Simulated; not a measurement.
## Geometry relaxation, with input and output: Cu

The run: geometry relaxation of Cu (1 atom in the cell). Method and program: DFT LDA, scalar-relativistic, plane waves, PAW, no spin polarisation.

The structure derives from an entry of the Crystallography Open Database.

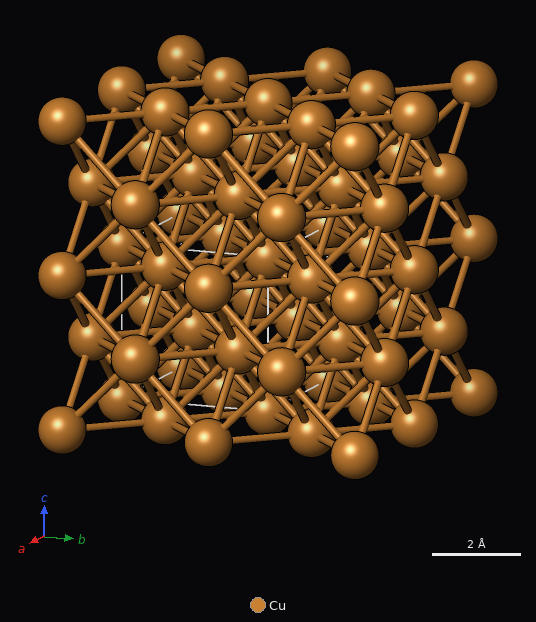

**Figure 1.** The starting structure (ball-and-stick view of the cell 4 times as large as that of the calculation, set on its symmetry axes, repeated 2 × 2 × 2, seen slightly off an axis). Near neighbours in the crystal (not all of them lie inside the picture): Cu has 12 Cu at 2.56 Å.

### The input
```yaml
crystal:
  lattice:
    - [0.0, 1.8075, 1.8075]
    - [1.8075, 0.0, 1.8075]
    - [1.8075, 1.8075, 0.0]
  atoms:
    - { symbol: Cu, position: [0.0, 0.0, 0.0] }
basis:
  ecutwfc: 420
kpoints:
  mp_grid: { grid: [10, 10, 10] }
hamiltonian:
  xc: lda
scf:
  occupations: { method: gaussian, width: 0.1 }
output:
  forces: true
  stress: true
  eigenvalues: true
relax:
  adjacent_minimum: "off"
  f_tol: 0.05
  max_steps: 80
  cell: { stress_tol: 0.5 }
```

Launched with:
```bash
dft run input.yaml --threads 4 --pin off --max-ram 12288MiB --backend cpu --events-out ev --progress --plain --runs-dir out
```

### The program's output
```
Engine: dft, aarch64-unknown-linux-gnu
Pseudopotentials: kind: paw
Pseudopotential: Cu, paw, valence charge 19, recommended cutoff 420 eV (normal), Cu.paw
Functional definition: SPW92
  exchange = slater_x
  correlation = pw_c
Crystal: 1 atoms, lattice volume = 11.810 Å³
Basis set: ecut = 420 eV, 259 PW (Γ)
Bands: 14, of which v1, the nominal top of the filled ones, is band 10 counted from 1 (9 counted from 0)
Symmetry: 48 space group operations
Space group: Fm-3m (ITA 225), of the structure as read, at distance tolerance 2.3e-5 Å
k-points: 47 of 1000
Non-local potential: Cu, projectors of the file, l = 0: 3, l = 1: 2, l = 2: 3, l = 3: 1
PAW form: soft (Blöchl's): semilocal exchange-correlation on the pseudo side does not see the compensation charge
PAW frozen core: Cu, regenerated for the run's functional, and the local potential with it (the file was generated under x = pbe(κ = 0.804, μ = 0.2195149727645171), c = pbe(β = 0.06672455060314922))
PAW one-centre angular grid: Cu, 590 points (default); XC on 64 Gauss nodes
Initial density: superposition of atomic densities (neutral atoms: chi_scale 0, normalization atom), corrected by the library's trained network
Initial wavefunctions: pseudopotential atomic-orbital guess
Functional: x = slater, c = lda
SCF iter   1: F=—  HF=-6555.676190 eV  |F-HF|=—  |Δ(HF+E_count)|=         —  Δρ=2.40e-2  dr2=3.09e-2  ethr=1.77e-3  ⟨swp⟩=5.3  Hψ=3280  notcnv=0
preconditioner: auto → none  [insulator: Δε(μ)=0.248 eV  Ē_g=16.980 eV  σ=0.100 eV  W_gap=0.69  n_scr=0 (ndim 8)  ℏωp=35.8 eV  f_vac=0.000  D(μ)=0.69/eV (n_scr^D=8)  ε∞_Penn≈5.5]
SCF iter   2: F=—  HF=-6555.668527 eV  |F-HF|=—  |Δ(HF+E_count)|=   7.66e-3  Δρ=1.66e-3  dr2=2.41e-4  ethr=1.62e-4  ⟨swp⟩=2.8  Hψ=1438  notcnv=0  defer=17
SCF iter   3: F=—  HF=-6555.668510 eV  |F-HF|=—  |Δ(HF+E_count)|=   1.79e-5  Δρ=1.38e-3  dr2=5.84e-5  ethr=1.27e-6  ⟨swp⟩=2.1  Hψ=1028  notcnv=0  defer=17
SCF iter   4: F=—  HF=-6555.668547 eV  |F-HF|=—  |Δ(HF+E_count)|=   3.74e-5  Δρ=2.15e-5  dr2=3.20e-8  ethr=3.08e-7  ⟨swp⟩=1.0  Hψ=640  notcnv=0  defer=17
iter 5 did not close the SCF: its close was put off for the readings that it lacked (scf_convergence_deferred on its scf_iter line)
SCF iter   5: F=-6555.668547 eV  HF=-6555.668547 eV  |F-HF|=2.96e-10  |Δ(HF+E_count)|=   1.06e-7  Δρ=4.80e-6  dr2=1.04e-9  ethr=1.68e-10  ⟨swp⟩=2.1  Hψ=1102  notcnv=0  defer=17
SCF iter   6: F=-6555.668547 eV  HF=-6555.668547 eV  |F-HF|=5.46e-12  |Δ(HF+E_count)|=  1.18e-11  Δρ=5.18e-7  dr2=1.97e-11  ethr=5.46e-12  ⟨swp⟩=2.8  Hψ=2072  notcnv=0
SCF 1 converged in 6 iterations: F = -6555.668547 eV  dr2 = 1.97e-11
  greatest PAW one-centre occupation: 1.000 electrons in one spin orbital (limit 2), on the Cu atom at site 0 (counted from 0), in its partial waves of l = 0
relax step   1: F+E_penalty+E_count = -6555.66854712 eV  Δ(F+E_penalty+E_count) = +0.000e0 eV  max|allowed force component| = 0.000e0 eV/Å  Δτ_max = 0.0000 Å  P = -12.395 GPa  Ω = 11.810 Å³  (6 SCF iters, dr2 threshold 1.00e-7 eV, accepted)
Crystal: 1 atoms, lattice volume = 11.315 Å³
Basis set: ecut = 420 eV, 229 PW (Γ)
Initial density: handed on by an earlier stage of this run
Initial wavefunctions: those handed on with the density
iter 1 solved again at ethr=1.20e-4 eV; its pass at ethr=3.10e-3 eV (dr2=2.29e-2 eV) is discarded
SCF iter   1: F=—  HF=-6555.703637 eV  |F-HF|=—  |Δ(HF+E_count)|=         —  Δρ=1.79e-2  dr2=2.30e-2  ethr=1.20e-4  ⟨swp⟩=1.0  Hψ=4338  notcnv=0
preconditioner: auto → none  [insulator: Δε(μ)=0.303 eV  Ē_g=17.502 eV  σ=0.100 eV  W_gap=0.82  n_scr=0 (ndim 8)  ℏωp=36.6 eV  f_vac=0.000  D(μ)=0.72/eV (n_scr^D=8)  ε∞_Penn≈5.4]
SCF iter   2: F=—  HF=-6555.698789 eV  |F-HF|=—  |Δ(HF+E_count)|=   4.85e-3  Δρ=1.31e-3  dr2=1.03e-4  ethr=1.20e-4  ⟨swp⟩=2.7  Hψ=1068  notcnv=0
SCF iter   3: F=—  HF=-6555.698585 eV  |F-HF|=—  |Δ(HF+E_count)|=   2.04e-4  Δρ=8.93e-4  dr2=7.37e-5  ethr=5.45e-7  ⟨swp⟩=2.0  Hψ=1192  notcnv=0
SCF iter   4: F=—  HF=-6555.698551 eV  |F-HF|=—  |Δ(HF+E_count)|=   3.45e-5  Δρ=1.18e-4  dr2=3.13e-7  ethr=3.88e-7  ⟨swp⟩=2.1  Hψ=861  notcnv=0
iter 5 did not close the SCF: its close was put off for the readings that it lacked (scf_convergence_deferred on its scf_iter line)
SCF iter   5: F=-6555.698552 eV  HF=-6555.698552 eV  |F-HF|=9.98e-10  |Δ(HF+E_count)|=   1.34e-6  Δρ=3.61e-6  dr2=8.36e-10  ethr=1.65e-9  ⟨swp⟩=2.0  Hψ=1118  notcnv=0
SCF iter   6: F=-6555.698552 eV  HF=-6555.698552 eV  |F-HF|=3.64e-12  |Δ(HF+E_count)|=  4.45e-10  Δρ=5.24e-7  dr2=1.83e-11  ethr=4.40e-12  ⟨swp⟩=1.3  Hψ=1986  notcnv=0
SCF 2 converged in 6 iterations: F = -6555.698552 eV  dr2 = 1.83e-11
relax step   2: F+E_penalty+E_count = -6555.69855184 eV  Δ(F+E_penalty+E_count) = -3.000e-2 eV  max|allowed force component| = 0.000e0 eV/Å  Δτ_max = 0.0000 Å  P = -6.538 GPa  Ω = 11.315 Å³  energy of the carried Pulay correction = +3.168e-4 eV  (6 SCF iters, dr2 threshold 1.00e-7 eV, accepted)
Crystal: 1 atoms, lattice volume = 10.809 Å³
Basis set: ecut = 420 eV, 181 PW (Γ)
iter 1 solved again at ethr=1.25e-4 eV; its pass at ethr=3.10e-3 eV (dr2=2.37e-2 eV) is discarded
SCF iter   1: F=—  HF=-6555.713108 eV  |F-HF|=—  |Δ(HF+E_count)|=         —  Δρ=1.87e-2  dr2=2.39e-2  ethr=1.25e-4  ⟨swp⟩=1.0  Hψ=4366  notcnv=0
preconditioner: auto → none  [insulator: Δε(μ)=0.306 eV  Ē_g=18.070 eV  σ=0.100 eV  W_gap=0.75  n_scr=0 (ndim 8)  ℏωp=37.5 eV  f_vac=0.000  D(μ)=0.70/eV (n_scr^D=8)  ε∞_Penn≈5.3]
SCF iter   2: F=—  HF=-6555.707900 eV  |F-HF|=—  |Δ(HF+E_count)|=   5.21e-3  Δρ=1.48e-3  dr2=9.53e-5  ethr=1.25e-4  ⟨swp⟩=2.6  Hψ=1065  notcnv=0
SCF iter   3: F=—  HF=-6555.707661 eV  |F-HF|=—  |Δ(HF+E_count)|=   2.39e-4  Δρ=9.50e-4  dr2=7.93e-5  ethr=5.02e-7  ⟨swp⟩=2.0  Hψ=1224  notcnv=0
SCF iter   4: F=—  HF=-6555.707638 eV  |F-HF|=—  |Δ(HF+E_count)|=   2.28e-5  Δρ=1.50e-4  dr2=4.97e-7  ethr=4.17e-7  ⟨swp⟩=2.0  Hψ=893  notcnv=0
iter 5 did not close the SCF: its close was put off for the readings that it lacked (scf_convergence_deferred on its scf_iter line)
SCF iter   5: F=-6555.707640 eV  HF=-6555.707640 eV  |F-HF|=2.24e-9  |Δ(HF+E_count)|=   2.37e-6  Δρ=6.62e-6  dr2=3.45e-9  ethr=2.61e-9  ⟨swp⟩=2.0  Hψ=1113  notcnv=0
SCF iter   6: F=-6555.707640 eV  HF=-6555.707640 eV  |F-HF|=2.73e-12  |Δ(HF+E_count)|=   1.65e-9  Δρ=7.07e-7  dr2=3.47e-11  ethr=1.82e-11  ⟨swp⟩=2.0  Hψ=2089  notcnv=0
SCF 3 converged in 6 iterations: F = -6555.707640 eV  dr2 = 3.47e-11
relax step   3: F+E_penalty+E_count = -6555.70764045 eV  Δ(F+E_penalty+E_count) = -9.089e-3 eV  max|allowed force component| = 0.000e0 eV/Å  Δτ_max = 0.0000 Å  P = +1.368 GPa  Ω = 10.809 Å³  energy of the carried Pulay correction = +6.546e-4 eV  (6 SCF iters, dr2 threshold 1.00e-7 eV, accepted)
Crystal: 1 atoms, lattice volume = 10.893 Å³
iter 1 solved again at ethr=3.84e-6 eV; its pass at ethr=3.10e-3 eV (dr2=7.30e-4 eV) is discarded
SCF iter   1: F=—  HF=-6555.708078 eV  |F-HF|=—  |Δ(HF+E_count)|=         —  Δρ=3.21e-3  dr2=7.10e-4  ethr=3.84e-6  ⟨swp⟩=1.4  Hψ=3809  notcnv=0
preconditioner: auto → none  [insulator: Δε(μ)=0.321 eV  Ē_g=18.096 eV  σ=0.100 eV  W_gap=0.81  n_scr=0 (ndim 8)  ℏωp=37.3 eV  f_vac=0.000  D(μ)=0.71/eV (n_scr^D=8)  ε∞_Penn≈5.3]
SCF iter   2: F=—  HF=-6555.707924 eV  |F-HF|=—  |Δ(HF+E_count)|=   1.54e-4  Δρ=2.60e-4  dr2=2.99e-6  ethr=3.74e-6  ⟨swp⟩=2.3  Hψ=905  notcnv=0
SCF iter   3: F=—  HF=-6555.707911 eV  |F-HF|=—  |Δ(HF+E_count)|=   1.25e-5  Δρ=1.58e-4  dr2=2.23e-6  ethr=1.57e-8  ⟨swp⟩=2.0  Hψ=1114  notcnv=0
SCF iter   4: F=—  HF=-6555.707911 eV  |F-HF|=—  |Δ(HF+E_count)|=   5.74e-7  Δρ=2.85e-5  dr2=1.82e-8  ethr=1.17e-8  ⟨swp⟩=2.0  Hψ=896  notcnv=0
iter 5 did not close the SCF: its close was put off for the readings that it lacked (scf_convergence_deferred on its scf_iter line)
SCF iter   5: F=-6555.707911 eV  HF=-6555.707911 eV  |F-HF|=2.13e-10  |Δ(HF+E_count)|=   8.24e-8  Δρ=1.10e-6  dr2=1.08e-10  ethr=9.57e-11  ⟨swp⟩=2.0  Hψ=1110  notcnv=0
SCF iter   6: F=-6555.707911 eV  HF=-6555.707911 eV  |F-HF|=1.82e-12  |Δ(HF+E_count)|=  7.09e-11  Δρ=1.01e-7  dr2=6.99e-13  ethr=1.00e-12  ⟨swp⟩=1.1  Hψ=1935  notcnv=0
SCF 4 converged in 6 iterations: F = -6555.707911 eV  dr2 = 6.99e-13
relax step   4: F+E_penalty+E_count = -6555.70791093 eV  Δ(F+E_penalty+E_count) = -2.705e-4 eV  max|allowed force component| = 0.000e0 eV/Å  Δτ_max = 0.0000 Å  P = -0.109 GPa  Ω = 10.893 Å³  energy of the carried Pulay correction = +5.973e-4 eV  (6 SCF iters, dr2 threshold 1.00e-7 eV, accepted)
Initial wavefunctions: pseudopotential atomic-orbital guess (no wavefunctions were taken with the density)
iter 1 solved again at ethr=3.31e-9 eV; its pass at ethr=3.10e-3 eV (dr2=6.29e-7 eV) is discarded
SCF iter   1: F=—  HF=-6555.707291 eV  |F-HF|=—  |Δ(HF+E_count)|=         —  Δρ=2.11e-4  dr2=5.59e-7  ethr=3.31e-9  ⟨swp⟩=3.1  Hψ=5343  notcnv=0
preconditioner: auto → none  [insulator: Δε(μ)=0.324 eV  Ē_g=18.078 eV  σ=0.100 eV  W_gap=0.82  n_scr=0 (ndim 8)  ℏωp=37.3 eV  f_vac=0.000  D(μ)=0.72/eV (n_scr^D=8)  ε∞_Penn≈5.3]
SCF iter   2: F=—  HF=-6555.707291 eV  |F-HF|=—  |Δ(HF+E_count)|=   2.67e-8  Δρ=9.53e-5  dr2=1.90e-7  ethr=2.94e-9  ⟨swp⟩=2.6  Hψ=1020  notcnv=0
SCF iter   3: F=—  HF=-6555.707291 eV  |F-HF|=—  |Δ(HF+E_count)|=   2.34e-8  Δρ=3.21e-5  dr2=1.54e-8  ethr=1.00e-9  ⟨swp⟩=1.0  Hψ=664  notcnv=0
iter 4 did not close the SCF: its close was put off for the readings that it lacked (scf_convergence_deferred on its scf_iter line)
SCF iter   4: F=-6555.707291 eV  HF=-6555.707291 eV  |F-HF|=2.91e-11  |Δ(HF+E_count)|=  1.05e-10  Δρ=2.18e-6  dr2=7.37e-11  ethr=8.10e-11  ⟨swp⟩=2.9  Hψ=1074  notcnv=0
iter 5 did not close the SCF: its close was put off for the readings that it lacked (scf_convergence_deferred on its scf_iter line)
SCF iter   5: F=-6555.707291 eV  HF=-6555.707291 eV  |F-HF|=0.00e0  |Δ(HF+E_count)|=  4.09e-11  Δρ=7.04e-8  dr2=3.09e-13  ethr=1.00e-12  ⟨swp⟩=1.0  Hψ=660  notcnv=0
SCF iter   6: F=-6555.707291 eV  HF=-6555.707291 eV  |F-HF|=0.00e0  |Δ(HF+E_count)|=  9.09e-13  Δρ=2.44e-9  dr2=1.02e-16  ethr=1.00e-12  ⟨swp⟩=1.3  Hψ=1546  notcnv=0
SCF 5 converged in 6 iterations: F = -6555.707291 eV  dr2 = 1.02e-16
relax step   5: F+E_penalty+E_count = -6555.70729138 eV  Δ(F+E_penalty+E_count) = +6.195e-4 eV  max|allowed force component| = 0.000e0 eV/Å  Δτ_max = 0.0000 Å  P = -0.091 GPa  Ω = 10.893 Å³  stress off target by 9.05e-2 GPa  SCF on the basis re-selected at this cell (its energy is not comparable with the rows above)  (6 SCF iters)
```

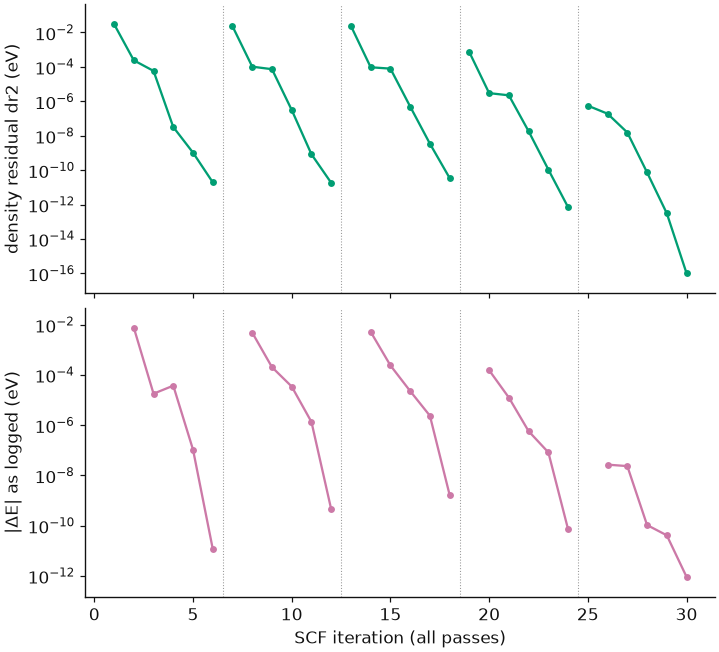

**Figure 2.** Convergence of the self-consistent field: density residual dr2 and size of the energy change against the SCF iteration. The dotted lines part the SCF passes of the relaxation: geometry steps, rejected trials and re-solves on a re-selected basis. The 5 passes take 6 iterations each, 30 in all.

```
basis re-selected at this cell: Δ(F+E_penalty+E_count) = +6.195e-4 eV, ΔP = +0.019 GPa vs the last step (what re-selecting the basis moved, of the pressure what is left beyond the Pulay correction that the steps carried, after the strain that the cell walked since its last selection, with what the two solves' SCF thresholds leave and, on support functions, any second-order correction that the steps lacked; it is no measure of the basis error at this ecutwfc). This SCF's stress stands 9.05e-2 GPa from its target on what of the cell is left free (relax.cell.stress_tol is 5.00e-1 GPa) and its largest allowed force component is 0.00e0 eV/Å (relax.f_tol is 5.00e-2 eV/Å): within both
SCF converged after 6 iterations
Free energy (F): -6555.707291 eV
Harris-Foulkes:  -6555.707291 eV  (|F-HF|=0.00e0)
Internal energy: -6555.703714 eV  (E = F + TS)
E sigma→0 (E₀):  -6555.705503 eV
Entropy (-TS):   -0.003577 eV (-3.577 meV/atom)
Fermi energy:    18.020242 eV
--- Per-component energies (eV) ---
  E_band       = -334.138292
  E_kinetic    = 301.545708
  E_local      = -3902.485578  (includes V_loc(G=0)·N_el)
  E_nonlocal   = 393.280215
  E_hartree    = 1720.131626
  E_xc         = -89.915307
  E_vxc        = -116.627132  (∫ρ·V_xc dr)
  E_paw        = -1592.227106  (= ΣΔE_a)
  E_vpaw       = -450.115027  (= ΣTr[D̂ρ^β])
  E_aug_tail   = 0.000272  (compensation charges beyond the density's cutoff)
  E_ewald      = -3386.483202
  E_core_change = 0.449660  (= ΣΔE_core)
  E_smearing   = -0.003577  (= −TS)
  E_closure    = 0.000000  (closes the sum)
  Σ components = -6555.707291   (vs F -6555.707291, Δ=0.00e0)
--- Forces (eV/Å), atoms counted from 1 ---
  atom   1  Cu    -0.00000000    -0.00000000     0.00000000
  max |Σ_I F_I| component: 9.04e-32 eV/Å
--- Stress (GPa, compression-positive) ---
       -0.090501      -0.000000       0.000000
       -0.000000      -0.090501      -0.000000
        0.000000      -0.000000      -0.090501
  P = ⅓ Tr σ = -0.0905 GPa (-0.905 kbar)
--- Band table (eV; the first three rows and the last of 47) ---
  k-point 0: bands = ["-93.8220", "-51.5528", "-51.5528", "-51.5528", "8.0826", "14.8255", "14.8255", "14.8255", "15.7881", "15.7881", "41.5008", "44.4333", "44.4333", "44.4333"]
  k-point 1: bands = ["-93.8201", "-51.5674", "-51.5550", "-51.5550", "8.4674", "14.7401", "14.8995", "14.8995", "15.7613", "15.7613", "39.0732", "42.3750", "43.5290", "43.5290"]
  k-point 2: bands = ["-93.8149", "-51.6053", "-51.5606", "-51.5606", "9.5680", "14.5678", "15.0112", "15.0112", "15.7841", "15.7841", "33.7994", "41.8370", "42.4022", "42.4022"]
  k-point 46: bands = ["-93.7942", "-51.6667", "-51.6401", "-51.6111", "13.4500", "13.8686", "14.6935", "15.8259", "16.6015", "23.1923", "26.1556", "26.5776", "28.0684", "44.5944"]
--- Relaxed structure (4 steps of the walk, 4 accepted, 1 SCFs on fresh bases) ---
  F+E_penalty+E_count = -6555.70729138 eV   max|allowed force component| = 0.000e0 eV/Å   (the final SCF, on the basis selected at the relaxed cell)
  cell:  # Å, volume = 10.8933 Å³
    - [5.159064183306785e-34, 1.7594476929060918, 1.7594476929060918]
    - [1.7594476929060918, 6.08260036426911e-34, 1.7594476929060918]
    - [1.7594476929060918, 1.7594476929060918, 1.5604576850742744e-34]
  atoms:
    - { symbol: Cu, position: [0.0, 0.0, 0.0] }
```

### Trajectory as extended XYZ (Å, eV, eV/Å), 5 frames, from step=1 to step=5
```
1
Lattice="0.0000 1.8075 1.8075 1.8075 0.0000 1.8075 1.8075 1.8075 0.0000" Properties=species:S:1:pos:R:3:forces:R:3 step=1 energy=-6555.66855 pressure_GPa=-12.39
Cu    0.0000    0.0000    0.0000    0.0000   0.0000   0.0000
1
Lattice="0.0000 1.7819 1.7819 1.7819 0.0000 1.7819 1.7819 1.7819 0.0000" Properties=species:S:1:pos:R:3:forces:R:3 step=2 energy=-6555.69855 pressure_GPa=-6.54
Cu    0.0000    0.0000    0.0000    0.0000   0.0000   0.0000
1
Lattice="0.0000 1.7549 1.7549 1.7549 0.0000 1.7549 1.7549 1.7549 0.0000" Properties=species:S:1:pos:R:3:forces:R:3 step=3 energy=-6555.70764 pressure_GPa=1.37
Cu    0.0000    0.0000    0.0000    0.0000   0.0000   0.0000
1
Lattice="0.0000 1.7594 1.7594 1.7594 0.0000 1.7594 1.7594 1.7594 0.0000" Properties=species:S:1:pos:R:3:forces:R:3 step=4 energy=-6555.70791 pressure_GPa=-0.11
Cu    0.0000    0.0000    0.0000    0.0000   0.0000   0.0000
1
Lattice="0.0000 1.7594 1.7594 1.7594 0.0000 1.7594 1.7594 1.7594 0.0000" Properties=species:S:1:pos:R:3:forces:R:3 step=5 energy=-6555.70729 pressure_GPa=-0.09
Cu    0.0000    0.0000    0.0000    0.0000   0.0000   0.0000
```

### Key numbers

| quantity | value |
| --- | --- |
| outcome | converged |
| space group (tolerance 0.01 Å) | Fm-3m (225) |
| electrons treated | 19 |
| free energy | −6555.7073 eV |
| Fermi energy | 18.020 eV |
| gap on the k-point mesh | none (metallic) |
| pressure | −0.09 GPa |
| final volume | 10.89 Å³ |
| largest force (length of the vector) at the end | under 0.001 eV/Å |
| final cell | a = 2.488 Å, b = 2.488 Å, c = 2.488 Å, α = 60.00°, β = 60.00°, γ = 60.00° |
| hardware | 4 threads of Arm Neoverse N1, 98 GiB of memory available, shared host |
| wall time | 2.4 s (CPU time 6.2 s) |
| peak memory | 0.27 GiB |
